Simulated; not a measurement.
**Run report: C2H6MgO2, molecular dynamics (part 1 of 2)**

- system: C2H6MgO2, SMILES C[O][Mg][O]C
- method: RKS revPBE-d3bj/def2-SVP

The geometry comes from this level: PBE0-D4/def2-TZVP. Figures and captions count atoms from 1; the log counts them from 0 in places.

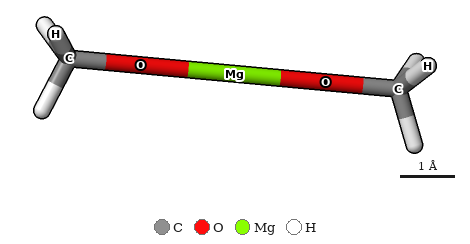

Fig. 1: The input geometry (stick view, seen at a tilt). Sticks mark near contacts. Bond lengths as drawn: C–H 1.10 Å, C–O 1.38 Å and Mg–O 1.76 Å.

Input file:
```yaml
crystal:
  periodic: [false, false, false]
  atoms:
    - {symbol: C, position_ang: [-0.482195, -1.256252, 2.831642]}
    - {symbol: O, position_ang: [-0.267542, -0.707134, 1.588535]}
    - {symbol: Mg, position_ang: [0.005982, -0.005270, 0.001846]}
    - {symbol: O, position_ang: [0.280033, 0.695942, -1.585042]}
    - {symbol: C, position_ang: [0.494102, 1.245972, -2.827848]}
    - {symbol: H, position_ang: [0.091678, -2.183746, 2.972490]}
    - {symbol: H, position_ang: [-0.187532, -0.568740, 3.637793]}
    - {symbol: H, position_ang: [-1.541607, -1.504849, 2.990457]}
    - {symbol: H, position_ang: [-0.429000, 1.276946, -3.424753]}
    - {symbol: H, position_ang: [1.233094, 0.672357, -3.406006]}
    - {symbol: H, position_ang: [0.868487, 2.277675, -2.758512]}
basis:
  gaussian: {orbitals: def2-SVP}
hamiltonian: {xc: {name: revPBE}, dispersion: d3bj}
md: {timestep: 0.5 fs, n_steps: 30, ensemble: nvt_nose_hoover, temperature: 1000, initial_velocities: maxwell_boltzmann, seed: 578}
```

Launched with:
```bash
dft run in.yaml --threads 4 --pin off --events-out ev --progress --plain --max-ram 10444MiB
```

Log:
```
Functional definition: revPBE
  name "revPBE"
  cite "Zhang & Yang, Phys. Rev. Lett. 80, 890 (1998) doi:10.1103/PhysRevLett.80.890"
  cite "Perdew, Burke & Ernzerhof, Phys. Rev. Lett. 77, 3865 (1996) doi:10.1103/PhysRevLett.77.3865"
  parameter kappa = 1.245
  parameter beta = 0.06672455060314922
  exchange = pbe_x(kappa = kappa, mu = beta*pi^2/3)
  correlation = pbe_c(beta = beta)
1129 factors; their error is unknown
mean field evaluation 1: about -11686.2386 eV, gradient 8.5e1 eV
mean field evaluation 2: about -11549.1510 eV, gradient 2.3e2 eV
mean field evaluation 4: about -11701.1016 eV, gradient 2.0e1 eV
mean field evaluation 8: about -11701.9500 eV, gradient 1.5e-1 eV
mean field -11701.95006196 eV, -430.0387329102 hartree, gradient 4.4e-5 eV, S^2 0.000000; 0 other end points of the search recorded, 0 dependent functions left out
the calculation of the forces begins
reference -11701.95011349 eV, -430.0387348040 hartree; 23, 23 occupied and 81, 81 virtual orbitals, 1129 factors
md step     0: t =     0.00 fs  T =  1000.0 K  F+E_penalty+E_count = -11702.33389512 eV  E_kin = 1.163340 eV  conserved = -11701.17055513 eV  (24 SCF iters)
these checks for a lower state are left out or cut short: starts, cluster_reference, orbital_swaps, neighbouring_geometries, increment
1129 factors; their error is unknown
mean field evaluation 16: about -11701.9839 eV, gradient 1.6e0 eV
mean field -11701.94992720 eV, -430.0387279580 hartree, gradient 1.4e-5 eV, S^2 0.000000; 0 other end points of the search recorded, 0 dependent functions left out
the calculation of the forces begins
reference -11701.94997869 eV, -430.0387298504 hartree; 23, 23 occupied and 81, 81 virtual orbitals, 1129 factors
md step     1: t =     0.50 fs  T =   999.8 K  F+E_penalty+E_count = -11702.33338043 eV  E_kin = 1.163139 eV  conserved = -11701.17024109 eV  (28 SCF iters, 3 dispersion substeps)
[... from here on the SCF iterations and repeated set-up lines of each step are left out, up to the last step ...]
md step     2: t =     1.00 fs  T =   960.5 K  F+E_penalty+E_count = -11702.28667135 eV  E_kin = 1.117393 eV  conserved = -11701.16927816 eV  (28 SCF iters, 3 dispersion substeps)
md step     3: t =     1.50 fs  T =   893.2 K  F+E_penalty+E_count = -11702.20721417 eV  E_kin = 1.039097 eV  conserved = -11701.16811956 eV  (28 SCF iters, 3 dispersion substeps)
md step     4: t =     2.00 fs  T =   812.4 K  F+E_penalty+E_count = -11702.11218820 eV  E_kin = 0.945096 eV  conserved = -11701.16710276 eV  (29 SCF iters, 3 dispersion substeps)
md step     5: t =     2.50 fs  T =   731.4 K  F+E_penalty+E_count = -11702.01722670 eV  E_kin = 0.850882 eV  conserved = -11701.16637063 eV  (30 SCF iters, 3 dispersion substeps)
md step     6: t =     3.00 fs  T =   660.2 K  F+E_penalty+E_count = -11701.93393868 eV  E_kin = 0.768074 eV  conserved = -11701.16591503 eV  (30 SCF iters, 3 dispersion substeps)
md step     7: t =     3.50 fs  T =   605.3 K  F+E_penalty+E_count = -11701.86972641 eV  E_kin = 0.704138 eV  conserved = -11701.16567317 eV  (30 SCF iters, 3 dispersion substeps)
md step     8: t =     4.00 fs  T =   570.0 K  F+E_penalty+E_count = -11701.82854171 eV  E_kin = 0.663066 eV  conserved = -11701.16560655 eV  (29 SCF iters, 3 dispersion substeps)
md step     9: t =     4.50 fs  T =   555.2 K  F+E_penalty+E_count = -11701.81141634 eV  E_kin = 0.645880 eV  conserved = -11701.16572515 eV  (29 SCF iters, 3 dispersion substeps)
md step    10: t =     5.00 fs  T =   559.2 K  F+E_penalty+E_count = -11701.81636160 eV  E_kin = 0.650557 eV  conserved = -11701.16606491 eV  (29 SCF iters, 3 dispersion substeps)
md step    11: t =     5.50 fs  T =   577.4 K  F+E_penalty+E_count = -11701.83795116 eV  E_kin = 0.671661 eV  conserved = -11701.16663885 eV  (29 SCF iters, 3 dispersion substeps)
md step    12: t =     6.00 fs  T =   602.0 K  F+E_penalty+E_count = -11701.86730470 eV  E_kin = 0.700374 eV  conserved = -11701.16738450 eV  (27 SCF iters, 3 dispersion substeps)
md step    13: t =     6.50 fs  T =   623.8 K  F+E_penalty+E_count = -11701.89325120 eV  E_kin = 0.725705 eV  conserved = -11701.16812433 eV  (28 SCF iters, 3 dispersion substeps)
md step    14: t =     7.00 fs  T =   633.8 K  F+E_penalty+E_count = -11701.90520143 eV  E_kin = 0.737350 eV  conserved = -11701.16857064 eV  (27 SCF iters, 3 dispersion substeps)
md step    15: t =     7.50 fs  T =   627.5 K  F+E_penalty+E_count = -11701.89753740 eV  E_kin = 0.729993 eV  conserved = -11701.16841830 eV  (29 SCF iters, 3 dispersion substeps)
md step    16: t =     8.00 fs  T =   608.1 K  F+E_penalty+E_count = -11701.87399239 eV  E_kin = 0.707484 eV  conserved = -11701.16754693 eV  (26 SCF iters, 3 dispersion substeps)
md step    17: t =     8.50 fs  T =   587.9 K  F+E_penalty+E_count = -11701.84899946 eV  E_kin = 0.683972 eV  conserved = -11701.16623972 eV  (28 SCF iters, 3 dispersion substeps)
md step    18: t =     9.00 fs  T =   583.8 K  F+E_penalty+E_count = -11701.84299748 eV  E_kin = 0.679207 eV  conserved = -11701.16518729 eV  (28 SCF iters, 3 dispersion substeps)
md step    19: t =     9.50 fs  T =   609.0 K  F+E_penalty+E_count = -11701.87200841 eV  E_kin = 0.708506 eV  conserved = -11701.16510058 eV  (30 SCF iters, 3 dispersion substeps)
md step    20: t =    10.00 fs  T =   664.4 K  F+E_penalty+E_count = -11701.93725011 eV  E_kin = 0.772916 eV  conserved = -11701.16616259 eV  (28 SCF iters, 3 dispersion substeps)
md step    21: t =    10.50 fs  T =   736.5 K  F+E_penalty+E_count = -11702.02255531 eV  E_kin = 0.856802 eV  conserved = -11701.16784847 eV  (28 SCF iters, 3 dispersion substeps)
md step    22: t =    11.00 fs  T =   803.9 K  F+E_penalty+E_count = -11702.10206963 eV  E_kin = 0.935152 eV  conserved = -11701.16931899 eV  (28 SCF iters, 3 dispersion substeps)
md step    23: t =    11.50 fs  T =   847.1 K  F+E_penalty+E_count = -11702.15268405 eV  E_kin = 0.985437 eV  conserved = -11701.16998476 eV  (28 SCF iters, 3 dispersion substeps)
md step    24: t =    12.00 fs  T =   856.5 K  F+E_penalty+E_count = -11702.16307088 eV  E_kin = 0.996397 eV  conserved = -11701.16976782 eV  (28 SCF iters, 3 dispersion substeps)
md step    25: t =    12.50 fs  T =   833.6 K  F+E_penalty+E_count = -11702.13529100 eV  E_kin = 0.969765 eV  conserved = -11701.16897985 eV  (28 SCF iters, 3 dispersion substeps)
md step    26: t =    13.00 fs  T =   787.6 K  F+E_penalty+E_count = -11702.08046894 eV  E_kin = 0.916240 eV  conserved = -11701.16803695 eV  (29 SCF iters, 3 dispersion substeps)
md step    27: t =    13.50 fs  T =   730.3 K  F+E_penalty+E_count = -11702.01264501 eV  E_kin = 0.849564 eV  conserved = -11701.16722954 eV  (28 SCF iters, 3 dispersion substeps)
md step    28: t =    14.00 fs  T =   672.3 K  F+E_penalty+E_count = -11701.94426145 eV  E_kin = 0.782085 eV  conserved = -11701.16665069 eV  (30 SCF iters, 3 dispersion substeps)
md step    29: t =    14.50 fs  T =   621.5 K  F+E_penalty+E_count = -11701.88448979 eV  E_kin = 0.723018 eV  conserved = -11701.16625958 eV  (30 SCF iters, 3 dispersion substeps)
these checks for a lower state are left out or cut short: starts, cluster_reference, orbital_swaps, neighbouring_geometries, increment
1129 factors; their error is unknown
mean field -11701.45286447 eV, -430.0204612397 hartree, gradient 2.0e-5 eV, S^2 0.000000; 0 other end points of the search recorded, 0 dependent functions left out
the calculation of the forces begins
reference -11701.45291721 eV, -430.0204631777 hartree; 23, 23 occupied and 81, 81 virtual orbitals, 1129 factors
1129 factors; their error is unknown
mean field evaluation 256: about -11701.4529 eV, gradient 2.9e-2 eV
mean field -11701.45286447 eV, -430.0204612397 hartree, gradient 2.0e-5 eV, S^2 0.000000; 1 other end points of the search recorded, 0 dependent functions left out
the calculation of the forces begins
reference -11701.45291721 eV, -430.0204631777 hartree; 23, 23 occupied and 81, 81 virtual orbitals, 1129 factors
md step    30: t =    15.00 fs  T =   583.4 K  F+E_penalty+E_count = -11701.83959548 eV  E_kin = 0.678697 eV  conserved = -11701.16599120 eV  (29 SCF iters, 3 dispersion substeps)
```

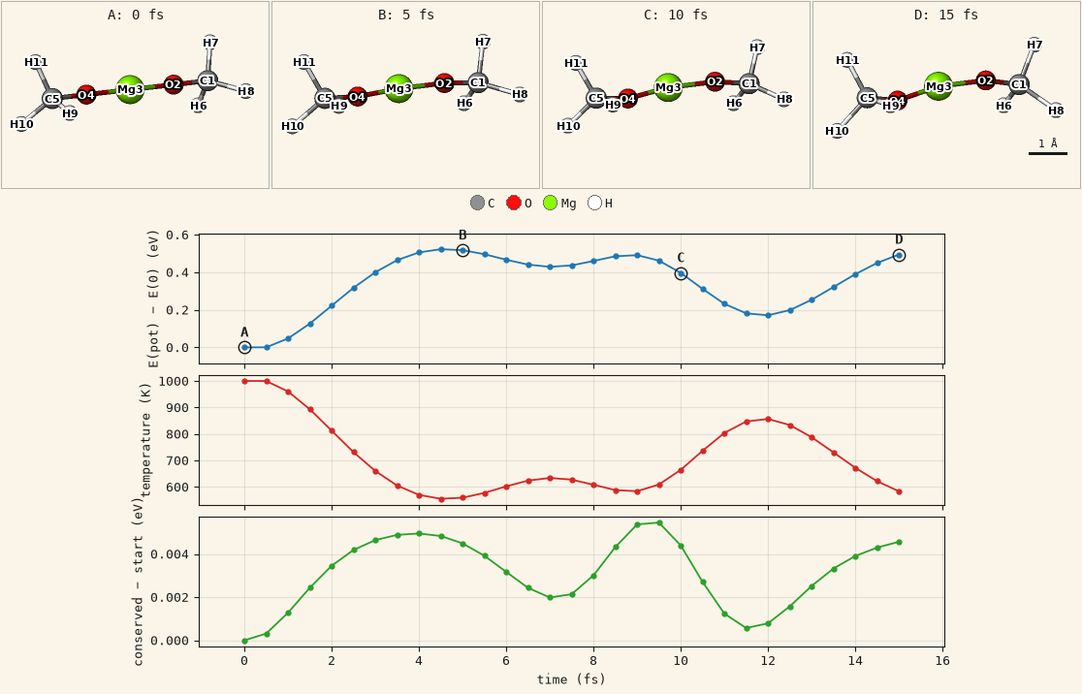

Fig. 2: Frames of the molecular dynamics (ball-and-stick, seen at a tilt) above the curves, on which the letters mark them. The trajectory kept here has 31 frames over 15 fs. The temperature starts at 1000 K, ranges from 555 to 1000 K and averages 697 K over the second half. The potential energy ends 0.494 eV above its first value. The conserved quantity stays within 0.0055 eV. After an unweighted best fit of the last frame on the first, the root-mean-square displacement is 0.25 Å.

```
Total energy: -11701.83964822 eV, -430.0346752803 hartree
Atom 0 at    -0.511033    -1.331379     2.757062 Å, force    -2.103670     0.209604     0.695638 eV/Å
Atom 1 at    -0.305157    -0.577264     1.599914 Å, force    -0.307715    -0.867089     1.537545 eV/Å
Atom 2 at     0.103489     0.066993     0.028247 Å, force    -0.055175    -0.168268     0.327503 eV/Å
Atom 3 at     0.284609     0.539014    -1.630419 Å, force     0.026460    -0.751571     0.529613 eV/Å
Atom 4 at     0.411932     1.253838    -2.766949 Å, force     1.460266    -0.426661    -1.430317 eV/Å
Atom 5 at     0.202073    -2.170873     2.868758 Å, force     0.504014     0.059430     0.166546 eV/Å
Atom 6 at    -0.505484    -0.643124     3.722150 Å, force     0.044385    -1.171872    -1.308264 eV/Å
Atom 7 at    -1.573367    -1.936084     2.761942 Å, force     1.689374     1.382389    -0.053139 eV/Å
Atom 8 at    -0.609201     1.436342    -3.166016 Å, force     0.100754     0.793834    -0.410963 eV/Å
Atom 9 at     0.964177     0.600181    -3.598652 Å, force    -0.609523     1.214286     0.987291 eV/Å
Atom 10 at     1.052963     2.171719    -2.510656 Å, force    -0.749170    -0.274084    -1.041453 eV/Å
Dipole moment:     0.126185     0.093098     0.055335 e Å
```

Trajectory as extended XYZ (Å, eV, eV/Å), 19 of the 31 frames kept, from step=0 to step=30:
```
11
Properties=species:S:1:pos:R:3:forces:R:3 step=0 time_fs=0.0 energy=-11702.33389 temperature=1000.0
C    -0.4822   -1.2563    2.8316    0.0340   0.0846  -0.1935
O    -0.2675   -0.7071    1.5885   -0.0139  -0.0349   0.0794
Mg    0.0060   -0.0053    0.0018    0.0002  -0.0001  -0.0001
O     0.2800    0.6959   -1.5850    0.0140   0.0355  -0.0792
C     0.4941    1.2460   -2.8278   -0.0338  -0.0869   0.1925
H     0.0917   -2.1837    2.9725    0.2922  -0.5186   0.1387
H    -0.1875   -0.5687    3.6378    0.1448   0.3355   0.4905
H    -1.5416   -1.5048    2.9905   -0.5716  -0.1597   0.1481
H    -0.4290    1.2769   -3.4248   -0.4777   0.0452  -0.3798
H     1.2331    0.6724   -3.4060    0.4024  -0.2743  -0.3694
H     0.8685    2.2777   -2.7585    0.2095   0.5738  -0.0272
11
Properties=species:S:1:pos:R:3:forces:R:3 step=2 time_fs=1.0 energy=-11702.28667 temperature=960.5
C    -0.4837   -1.2646    2.8198   -1.0503   0.9248   0.8311
O    -0.2697   -0.6985    1.5907   -0.0056  -0.0036  -0.1027
Mg    0.0135    0.0018   -0.0020   -0.1047  -0.2379   0.5437
O     0.2804    0.6809   -1.5792   -0.0075   0.4096  -0.7361
C     0.4827    1.2434   -2.8183    1.3269  -0.0849  -0.1565
H     0.1176   -2.1577    2.9719    0.3888  -0.9434   0.1333
H    -0.1899   -0.5577    3.6601   -0.2171  -0.2789  -0.2610
H    -1.5892   -1.5250    2.9879    0.7943   0.0579  -0.0430
H    -0.4155    1.3301   -3.4227   -0.9772  -0.1939  -0.5123
H     1.2431    0.6530   -3.4178   -0.3339   0.2576   0.1179
H     0.8701    2.2889   -2.7742    0.1862   0.0926   0.1856
11
Properties=species:S:1:pos:R:3:forces:R:3 step=3 time_fs=1.5 energy=-11702.20721 temperature=893.2
C    -0.4847   -1.2685    2.8141   -1.3819   1.1938   1.2457
O    -0.2708   -0.6942    1.5917   -0.0070   0.0061  -0.1766
Mg    0.0172    0.0053   -0.0039   -0.1569  -0.3562   0.8215
O     0.2806    0.6734   -1.5764   -0.0147   0.5979  -1.0721
C     0.4773    1.2421   -2.8136    1.8068  -0.0349  -0.3652
H     0.1319   -2.1479    2.9720    0.3701  -1.0333   0.1176
H    -0.1916   -0.5529    3.6707   -0.3565  -0.5180  -0.5596
H    -1.6109   -1.5350    2.9866    1.2974   0.1315  -0.1182
H    -0.4120    1.3562   -3.4235   -1.0903  -0.3058  -0.4970
H     1.2473    0.6439   -3.4236   -0.6331   0.4704   0.3133
H     0.8717    2.2951   -2.7815    0.1660  -0.1515   0.2907
11
Properties=species:S:1:pos:R:3:forces:R:3 step=5 time_fs=2.5 energy=-11702.01723 temperature=731.4
C    -0.4875   -1.2756    2.8035   -1.5968   1.3606   1.8715
O    -0.2730   -0.6856    1.5937   -0.0181   0.0222  -0.3045
Mg    0.0246    0.0122   -0.0073   -0.2582  -0.5852   1.3743
O     0.2810    0.6588   -1.5714   -0.0203   0.9554  -1.7196
C     0.4677    1.2395   -2.8044    2.2614   0.1552  -0.8654
H     0.1630   -2.1356    2.9731    0.1593  -0.9394   0.0464
H    -0.1980   -0.5473    3.6874   -0.5420  -0.8327  -0.9656
H    -1.6440   -1.5539    2.9829    1.9426   0.2125  -0.2284
H    -0.4129    1.4058   -3.4284   -1.0036  -0.5371  -0.2711
H     1.2506    0.6296   -3.4325   -1.0488   0.7553   0.5759
H     0.8758    2.3060   -2.7937    0.1245  -0.5667   0.4865
11
Properties=species:S:1:pos:R:3:forces:R:3 step=7 time_fs=3.5 energy=-11701.86973 temperature=605.3
C    -0.4917   -1.2817    2.7944   -1.3357   1.1342   2.2556
O    -0.2753   -0.6770    1.5955   -0.0349   0.0420  -0.4196
Mg    0.0320    0.0188   -0.0102   -0.3511  -0.7943   1.8998
O     0.2814    0.6448   -1.5673   -0.0165   1.2620  -2.2870
C     0.4599    1.2370   -2.7960    2.1560   0.4273  -1.3983
H     0.1955   -2.1322    2.9747   -0.2297  -0.5888  -0.0681
H    -0.2094   -0.5496    3.6951   -0.6159  -0.9477  -1.1325
H    -1.6588   -1.5709    2.9771    2.1819   0.2223  -0.2944
H    -0.4231    1.4502   -3.4358   -0.6237  -0.7821   0.1318
H     1.2440    0.6224   -3.4360   -1.2230   0.8542   0.6665
H     0.8812    2.3115   -2.8014    0.0928  -0.8289   0.6463
```

The run behind this (11 atoms in its input) needed 26 s of wall time on 4 threads of Arm Neoverse V2. The host was shared with other jobs. The program was a development build.
